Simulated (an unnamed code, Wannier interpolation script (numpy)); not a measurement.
# TaRu: Hall response at cheaper and tighter settings

Cheaper and tighter settings are run for TaRu. Which results move, and what do they cost?

Program: the unnamed code. Level of theory: PBE, plane waves, spinors with spin–orbit coupling; Wannier interpolation. Results are calculated unless marked as measured.

### Step 1. Starting point

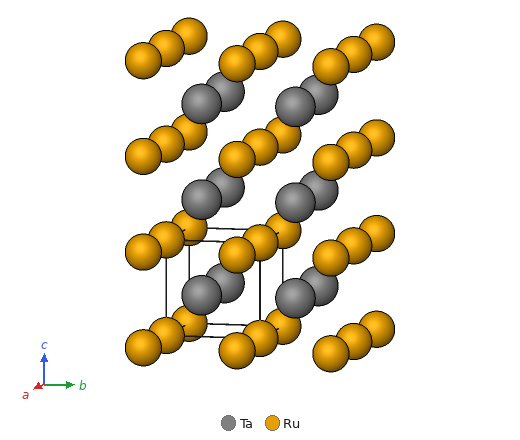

The cell as given, slightly off an axis (tantalum grey, ruthenium orange). 2×2×3 cells are drawn. Some periodic images of atoms are drawn too.

The cell is taken from the Crystallography Open Database. 

### Step 2. Self-consistent run, the unnamed code

Anomalous and spin Hall currents need spin–orbit coupling here, so the states are spinors from the start. The run fixes the density and the energy scale for the windows of the Wannier step. With the coupling on, the direction of the moments lowers the symmetry and decides which components may be finite. A path through the zone is solved too, as a test for the model.

Starting order: parallel moments, majority spin along (0.00, 0.00, 1.00).

Contents of input.yaml:

```yaml
crystal:
  lattice:
    - [3.187, 0.0, 0.0]
    - [0.0, 3.187, 0.0]
    - [0.0, 0.0, 3.187]
  atoms:
    - { symbol: Ta, position: [0.5, 0.5, 0.5] }
    - { symbol: Ru, position: [0.0, 0.0, 0.0], spin: 1.5, spin_axis: [0.0, 0.0, 1.0] }
kpoints:
  mp_grid: { grid: [5, 5, 5] }
  band_path:
    path:
      - [0.0, 0.0, 0.0]
      - [0.0, 0.5, 0.0]
      - [0.5, 0.5, 0.0]
      - [0.0, 0.0, 0.0]
      - [0.5, 0.5, 0.5]
      - [0.0, 0.5, 0.0]
    npoints: 15
scf:
  occupations: { method: fermi_dirac, width: 0.05 }
  n_extra_bands: 25
  max_iter: 120
hamiltonian:
  xc: pbe
  pseudopotentials: { kind: nc_fr }
magnetization:
  noncollinear: true
  spin_orbit: true
basis:
  ecutwfc: 800.0
output:
  write_bands: true
  eigenvalues: true
checkpoint:
  write: ck
```

Command:

```bash
$ dft run input.yaml --threads 2 --pin off --max-ram 5120MiB --backend cpu --events-out ev --progress --plain --runs-dir out
```

Numbers of over 12 decimals in the logs are rounded to 6 here.

The log of the run:

```text
Warning: basis.ecutwfc = 800 eV is below the records' recommended 1142.878222 eV, and the density's cutoff is lower with it unless basis.ecutrho_ratio is high enough to keep the records' density cutoff: compare with a run at a higher cutoff
scf.n_extra_bands = 25 over 29 filled bands (N_el = 29.0): the run solves 54 bands
Engine: dft, aarch64-unknown-linux-gnu
Pseudopotentials: kind: nc_fr
[...]
k-point 0: bands = [... 25 lower, 18.6571, 18.8944, 18.9001, 22.0684, 22.0684, 22.0977, 22.0977, 24.9384, ... 21 higher]
  k-point 1: bands = [... 25 lower, 18.7271, 19.0418, 19.0545, 21.1520, 21.1773, 22.3466, 22.3761, 22.9776, ... 21 higher]
  k-point 2: bands = [... 25 lower, 18.8012, 19.2751, 19.2893, 19.6041, 19.6223, 21.1711, 21.1834, 21.5115, ... 21 higher]
  k-point 17: bands = [... 25 lower, 18.1969, 18.2083, 18.2108, 21.0734, 21.0799, 21.1209, 21.1273, 24.5052, ... 21 higher]
[key lines of the parts left out:]
SCF converged after 22 iterations
Magnetization: |M| = 0.0570 μB,  M = (-0.0000, +0.0000, +0.0570) μB
Free energy (F): -4525.914582 eV
Fermi energy:    21.153388 eV
```

The job ended after 43 s (2 threads of Arm Neoverse V2, shared host; peak memory 0.53 GiB).

This step gave:

* Fermi energy: 21.15 eV
* magnetization: 0.05702 μB

The largest moment falls to 0.036 μB, under the 0.15 μB that was set as the limit, so the next steps treat the state as non-magnetic and average over time reversal.

The cutoff lies under the one recommended for these potentials, to save time; total energies need not be converged at it.

### Step 3. The Wannier set

The dense sums are done on a tight-binding model made from this coarse mesh. The frozen window covers the Fermi energy, where the model has to be best; the outer window reaches high to give the trial orbitals states to project on.

Trial orbitals: Ta 6s, Ta 6p, Ta 5d, Ru 5s, Ru 5p and Ru 4d (36 spinor functions). The windows are counted from the Fermi energy of the run before: outer to 38.9 eV above it, frozen to 2.0 eV.

input.yaml, the sections that differ from step 2:

```yaml
kpoints:
  mp_grid: { grid: [5, 5, 5] }
checkpoint:
  read: ck
  post_process_only: true
output:
  wannier:
    kmesh: [4, 4, 4]
    projections:
      - { species: Ta, l: s, shell: 6 }
      - { species: Ta, l: p, shell: 6 }
      - { species: Ta, l: d, shell: 5 }
      - { species: Ru, l: s, shell: 5 }
      - { species: Ru, l: p, shell: 5 }
      - { species: Ru, l: d, shell: 4 }
    seedname: w
    disentanglement: { window: [12.15, 60.04], frozen_window: [12.15, 23.15] }
# crystal, scf, hamiltonian, magnetization, basis: as in step 2
```

The log of the run:

```text
[...]
Ta: the file doesn't list 6p, so it is added from the neutral free atom
Ru: the file doesn't list 5p, so it is added from the neutral free atom
[...]
Crystal: 2 atoms, lattice volume = 32.370 Å³
Basis set: ecut = 800 eV, 1743 PW (Γ)
Bands: 54, of which v1, the nominal top of the filled ones, is band 29 counted from 1 (28 counted from 0)
Symmetry: 8 space group operations + 8 with time reversal
[...]
--- Band table (eV; the first three rows and the last of 18) ---
  k-point 0: bands = [... 25 lower, 18.6571, 18.8944, 18.9001, 22.0684, 22.0684, 22.0977, 22.0977, 24.9384, ... 21 higher]
  k-point 1: bands = [... 25 lower, 18.7271, 19.0418, 19.0545, 21.1520, 21.1773, 22.3466, 22.3761, 22.9776, ... 21 higher]
  k-point 2: bands = [... 25 lower, 18.8012, 19.2751, 19.2893, 19.6041, 19.6223, 21.1711, 21.1834, 21.5115, ... 21 higher]
  k-point 17: bands = [... 25 lower, 18.1969, 18.2083, 18.2108, 21.0734, 21.0799, 21.1209, 21.1273, 24.5052, ... 21 higher]
[key lines of the parts left out:]
Magnetization: |M| = 0.0570 μB,  M = (+0.0000, -0.0000, +0.0570) μB
Free energy (F): -4525.914582 eV
Fermi energy:    21.153388 eV
```

The job ended after 73 s (2 threads; peak memory 0.82 GiB).

The run warns that some states missed the solver's threshold; the test on the path below shows whether that reached the model.

The run wrote the overlaps, projections and energies for the next step.

### Step 4. Interpolation on dense meshes

The spin Berry curvature peaks sharply where spin–orbit coupling splits states near the Fermi energy, so the sum is repeated on finer meshes, and a temperature smooths the occupation step.

A script picks the subspace from the projections, lowers the spread by a short descent, and takes spin and orbital operators from the orthonormalised projections. Pairs of states closer than 0.02 eV are damped in the spin and orbital sums (the key broadening serves the optics alone). Meshes are rounded to multiples of the Wannier mesh, and the results are averaged over the point group, which imposes its zeros and equalities. The tops of the windows are set anew from the energies on the Wannier mesh. Vectors are given as (σ_yz, σ_zx, σ_xy). The axis is that of the majority spin, which the programs print as a positive magnetization (up less down electrons); the magnetic moment of electrons points against their spin, so papers that count along it give the other sign.

Contents of berry.in:

```
seed = w
model = projections
fermi_energy = 21.15339
temperature = 200
threads = 2
electrons = 13
meshes = 20 20 20  44 44 44  64 64 64
reduce_mesh = true
outer_window = 12.15 57.05
frozen_window = 12.15 23.15
subspace_iterations = 15
spread_steps = 150
start = atomic
broadening = 0.2
bands_file = bands.tsv
path = 0 0 0  0 0.5 0  0.5 0.5 0  0 0 0  0.5 0.5 0.5  0 0.5 0
check_window = 1.5
```

Command:

```bash
$ python berry.py berry.in
```

The log of the run:

```text
Wannier interpolation of Berry-phase quantities

 bands 88, functions 36, k-points 64 (4 4 4), neighbours 6
 states in the outer window: 60 to 70; frozen: 16 to 20
 subspace: Omega_I = 33.3794 A^2 after 15 iterations; least singular value of the projections 3.36e-02; spread descent 52 steps; share on the trial orbitals 0.9868
 total spread 53.7847 A^2
   n      centre (A)                     spread (A^2)
   1    1.5934    1.5938    1.5935     1.6719
   2    1.5936    1.5937    1.5934     1.6726
   3    1.5935    1.5935    1.5939     2.3339
   4    1.5935    1.5935    1.5945     2.3356
   5    1.5937    1.5935    1.5935     2.3360
   6    1.5934    1.5935    1.5935     2.3370
[...]
sums are averaged over 96 operations of the point group (48 with time reversal)
 Fermi level of the model for 13 electrons at 200 K: 21.0943 eV (-59 meV from the typed one)

 bands on the path within 1.5 eV of the Fermi level: miss against the run's own, r.m.s. 23.3 meV, largest 159 meV (879 levels)
 model ready after 9 s

 anomalous Hall conductivity at the Fermi level (S/cm)
   mesh            T = 0: yz          zx          xy    |  T: yz          zx          xy       seconds   points summed
   20   20   20          0.0         0.0         0.0  |         0.0         0.0         0.0       9.9      8000
   44   44   44          0.0         0.0         0.0  |         0.0         0.0         0.0       4.5      3584
   64   64   64          0.0         0.0         0.0  |         0.0         0.0         0.0      12.7     10560
 mesh 20 20 20: spin Hall z:xy x:yz y:zx     613.7     613.7     613.7; orbital    2278.5    2278.5    2278.5; Nernst   0.000   0.000   0.000
 mesh 44 44 44: spin Hall z:xy x:yz y:zx     687.7     687.7     687.7; orbital    2146.2    2146.2    2146.2; Nernst   0.000   0.000   0.000
 mesh 64 64 64: spin Hall z:xy x:yz y:zx     588.0     588.0     588.0; orbital    2316.2    2316.2    2316.2; Nernst   0.000   0.000   0.000
 largest part removed by the averaging on the shifted mesh 20 20 20 (noise of model and mesh): ahc 272, shc 91, ohc 491

 at the Fermi level, T = 200 K: states below 13.000, density of states 3.531 /eV a cell
[...]
plasma energies xx yy zz (eV):    5.980    5.980    5.980
[...]
spin Hall conductivity ((hbar/e) S/cm); rows current, columns field
   x         0.0        0.0        0.0
             0.0        0.0      588.0
             0.0     -588.0        0.0
   y         0.0        0.0     -588.0
             0.0        0.0        0.0
           588.0        0.0        0.0
   z         0.0      588.0        0.0
          -588.0        0.0        0.0
             0.0        0.0        0.0
 orbital (atom-centred) Hall conductivity ((hbar/e) S/cm); rows current, columns field
   x         0.0        0.0        0.0
             0.0        0.0     2316.2
             0.0    -2316.2        0.0
   y         0.0        0.0    -2316.2
             0.0        0.0        0.0
          2316.2        0.0        0.0
   z         0.0     2316.2        0.0
         -2316.2        0.0        0.0
             0.0        0.0        0.0
[...]
done after 36 s
```

Run time: 36 s. Hardware: 2 threads; peak memory 0.32 GiB.

Counting electrons on the dense mesh moves the Fermi energy by -59 meV from the typed one; the mesh and smearing of the self-consistent run and the miss of the model all enter. All sums of the script use the moved value.

The model follows the run's bands within 1.5 eV of the Fermi energy to 23 meV r.m.s. and 159 meV at worst, inside the 50 and 400 meV that were set as limits.

On the meshes from coarse to fine the spin Hall component z:xy at 200 K reads 614, 688 and 588 (hbar/e) S/cm. The last step changes it by about 17 %, so the sum is not converged.

T = 200 K, mesh [64, 64, 64]. Spin Hall conductivity, z:xy = x:yz = y:zx against shift of the Fermi energy, zero at the neutral filling:

```csv
shift of the Fermi energy (eV),"spin Hall conductivity, z:xy = x:yz = y:zx ((hbar/e) S/cm)"
-1.50,28.6
-1.25,40.9
-1.00,58.2
-0.75,70
-0.50,102
-0.25,271
0.00,588
0.25,427
0.50,-440
0.75,-147
1.00,225
1.25,-198
1.50,-562
```

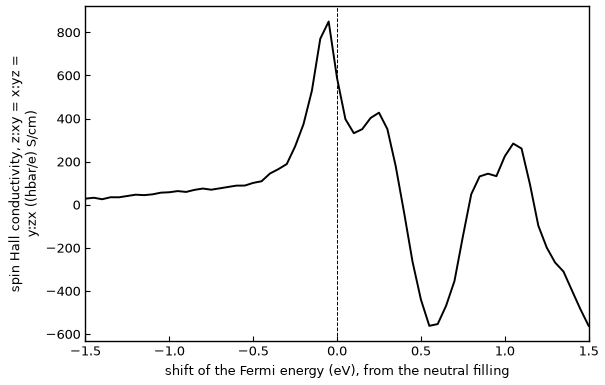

Spin Hall conductivity, z:xy = x:yz = y:zx, plotted against shift of the Fermi energy.

### Step 5. The state with spin–orbit coupling, the unnamed code

The chain is run anew with the cutoff, the self-consistent mesh, the Wannier mesh and the top of the frozen window raised together, so their effects aren't told apart.

Starting order: parallel moments, majority spin along (0.00, 0.00, 1.00).

input.yaml, the sections that differ from step 3:

```yaml
kpoints:
  mp_grid: { grid: [8, 8, 8] }
  band_path:
    path:
      - [0.0, 0.0, 0.0]
      - [0.0, 0.5, 0.0]
      - [0.5, 0.5, 0.0]
      - [0.0, 0.0, 0.0]
      - [0.5, 0.5, 0.5]
      - [0.0, 0.5, 0.0]
    npoints: 15
basis:
  ecutwfc: 1140.0
output:
  write_bands: true
  eigenvalues: true
checkpoint:
  write: ck
# crystal, scf, hamiltonian, magnetization: as in step 3
```

Command:

```bash
$ dft run input.yaml --threads 2 --pin off --max-ram 5120MiB --backend cpu --events-out ev --progress --plain --runs-dir out
```

The log of the run:

```text
[...]
Crystal: 2 atoms, lattice volume = 32.370 Å³
Basis set: ecut = 1140 eV, 2801 PW (Γ)
Bands: 54, of which v1, the nominal top of the filled ones, is band 29 counted from 1 (28 counted from 0)
Symmetry: 8 space group operations + 8 with time reversal
[...]
k-points: 75 of 512 (time reversal used)
[...]
k-point 0: bands = [... 25 lower, 18.6897, 18.8874, 18.9159, 22.0138, 22.0146, 22.1440, 22.1447, 24.9070, ... 21 higher]
  k-point 1: bands = [... 25 lower, 18.6941, 18.9298, 18.9483, 21.6345, 21.7563, 22.1426, 22.2742, 23.8661, ... 21 higher]
  k-point 2: bands = [... 25 lower, 18.7624, 19.1253, 19.2054, 20.6731, 20.7719, 22.3152, 22.3351, 22.4633, ... 21 higher]
  k-point 74: bands = [... 25 lower, 18.1633, 18.1690, 18.1734, 20.6555, 20.6555, 20.9501, 20.9502, 25.3044, ... 21 higher]
[key lines of the parts left out:]
SCF converged after 17 iterations
Magnetization: |M| = 0.2555 μB,  M = (+0.0000, +0.0000, +0.2555) μB
Free energy (F): -4526.154187 eV
Fermi energy:    21.083538 eV
```

Wall time 2.2 min (2 threads); peak memory 0.92 GiB.

This step gave:

| Quantity | Value |
| --- | --- |
| Fermi energy | 21.08 eV |
| magnetization | 0.2555 μB |

The largest moment ends at 0.20 μB, far under the largest typed one.

Against the run before, the free energy moves by -120 meV an atom.

### Step 6. The Wannier set

The Wannier step is made anew for this run.

Trial orbitals: Ta 6s, Ta 6p, Ta 5d, Ru 5s, Ru 5p and Ru 4d (36 spinor functions). The windows are counted from the Fermi energy of the run before: outer to 38.9 eV above it, frozen to 4.0 eV.

input.yaml, the sections that differ from step 5:

```yaml
kpoints:
  mp_grid: { grid: [8, 8, 8] }
checkpoint:
  read: ck
  post_process_only: true
output:
  wannier:
    kmesh: [5, 5, 5]
    projections:
      - { species: Ta, l: s, shell: 6 }
      - { species: Ta, l: p, shell: 6 }
      - { species: Ta, l: d, shell: 5 }
      - { species: Ru, l: s, shell: 5 }
      - { species: Ru, l: p, shell: 5 }
      - { species: Ru, l: d, shell: 4 }
    seedname: w
    disentanglement:
      window: [12.14, 59.97]
      frozen_window: [12.14, 25.08]
      conv_tol: 1.0e-07
      mix: 1.0
    minimise: true
    conv_tol: 1.0e-05
    max_iter: 1500
    write_tb: true
    ahc: { kmesh: [15, 15, 15], sigma_tolerance_s_per_cm: 50.0 }
# crystal, scf, hamiltonian, magnetization, basis: as in step 5
```

The log of the run:

```text
[...]
Ta: the file doesn't list 6p, so it is added from the neutral free atom
Ru: the file doesn't list 5p, so it is added from the neutral free atom
[...]
Crystal: 2 atoms, lattice volume = 32.370 Å³
Basis set: ecut = 1140 eV, 2801 PW (Γ)
Bands: 54, of which v1, the nominal top of the filled ones, is band 29 counted from 1 (28 counted from 0)
Symmetry: 8 space group operations + 8 with time reversal
[...]
k-point 2: bands = [... 25 lower, 18.7624, 19.1253, 19.2054, 20.6731, 20.7719, 22.3152, 22.3351, 22.4633, ... 21 higher]
  k-point 74: bands = [... 25 lower, 18.1633, 18.1690, 18.1734, 20.6555, 20.6555, 20.9501, 20.9502, 25.3044, ... 21 higher]
Wannier search: line search 1 of at most 1500: gauge-dependent spread (as the search counts it) 21.2770541 Å², largest recent change 9.9e0 Å² and fall left 7.5e-2 Å² against conv_tol 1.0e-5 Å², 0 stops escaped
[key lines of the parts left out:]
Magnetization: |M| = 0.2555 μB,  M = (+0.0000, +0.0000, +0.2555) μB
Free energy (F): -4526.154187 eV
Fermi energy:    21.083538 eV
```

Run time: 3.9 min. Hardware: 2 threads; peak memory 2 GiB; 7.7 min of CPU time.

Numbers from this step:

| Quantity | Value |
| --- | --- |
| gauge-invariant spread | 33.42 Å² |
| total spread | 40.21 Å² |
| line searches of the spread | 37 |
| subspace iterations | 57 |
| mean miss of frozen states between mesh points | 0.002631 eV |

The run warns that some states missed the solver's threshold; the test on the path below shows whether that reached the model.

[end of part 1 of 2]

[Logs and program files are shortened in this print: banners, set-up blocks, solver, clock and traceback lines can be left out without a mark of their own.]

[Logs are printed without paths, hosts, clocks, repeated set-up lines and the standing remarks that a program may print on its own settings, such as how far it seeks lower states.]

[Hosts, paths, dates, database ids (printed as entryN), source tags and the programs' standing remarks are cut or masked in the printed files.]

[Where a cell is said to come from a database of computed structures, the database is the Materials Project.]

[Lattice constants of own cells that a recipe calls measured were typed without a cited source.]
